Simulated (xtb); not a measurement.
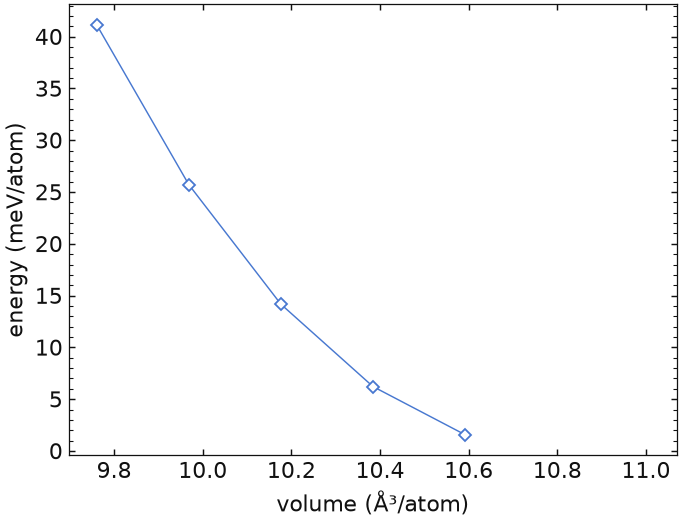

The picture above shows the energy against volume for BPO₄, space group I-4 (No. 82).

Cell as given: a = 9.034 Å, b = 9.034 Å, c = 9.034 Å, α = 122.70°, β = 122.70°, γ = 85.39°; 48 atoms.

Calculation (xtb 6.7.1): interatomic potential or force field; energies at scaled volumes of the given cell, shape and fractions fixed, counted from the fit's minimum, third-order Birch-Murnaghan fit.

method GFN-FF; potentials GFN FF.

The points at volume 10.80 Å³/atom and 11.01 Å³/atom are left out of the plot. What values does the calculation give there?

| volume (Å³/atom) | energy (meV/atom) |
| --- | --- |
| 10.80 | 0.01 |
| 11.01 | 1.26 |

Caveats: periodic GFN-FF energy per atom depends on the supercell; shape and atomic fractions are frozen while scaling, which makes layered, chain and framework solids too stiff.

The xtb run behind this took 2.9 s of wall time on one thread of Arm Neoverse N1. The command was `xtb POSCAR --gfnff --grad`. The host was shared with other jobs.
